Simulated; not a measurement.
# Magnons of ZnCo₃C

ZnCo₃C in the cubic space group Pm3̄m; a = 3.727 Å. Magnons computed with PBEsol, from exchange couplings between the atomic moments.

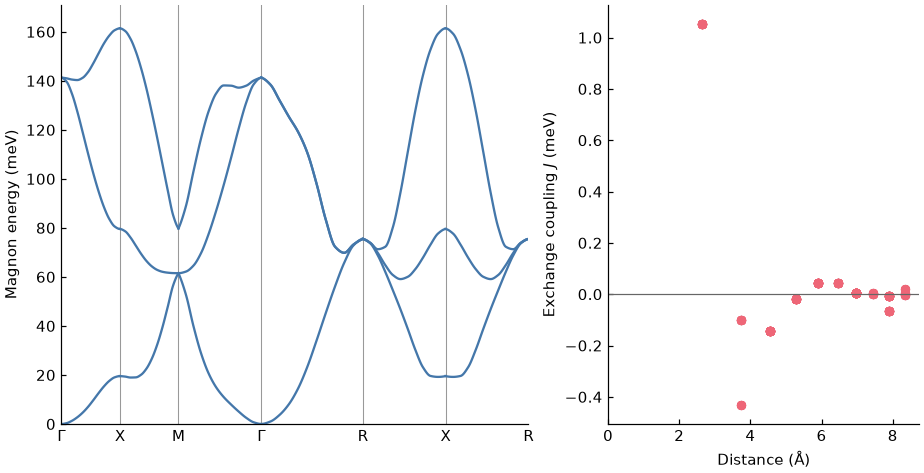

The order computed is ferromagnetic, with moments of 0.31 μB on Co. Of the magnetic orders that were compared for this material it has the lowest energy; the real crystal may still order differently. Three branches, one for each magnetic atom of the cell, reach up to 161.4 meV, at X. From Γ towards X the energy starts as the square of the wavevector, as it should in a ferromagnet. The right-hand panel shows the strongest couplings. The largest, 1.1 meV between Co atoms 2.64 Å apart, favours parallel moments. Energies are minus the sum of J e·e′ over all pairs, each counted twice, with unit vectors e. The calculation is adiabatic: no gap from magnetic anisotropy, and no damping, which in a metal can wash out the upper branches.

The run says nothing on whether this crystal structure is the stable one.

Run time: 14 min on 4 threads of Arm Neoverse V1, shared host (SCF, exchange couplings and bands, from a saved state, PBEsol, spin-polarised, ZnCo3C, 5 atoms, k-mesh 10×10×10, cutoff 420 eV). The earlier runs whose files it reads are not counted.
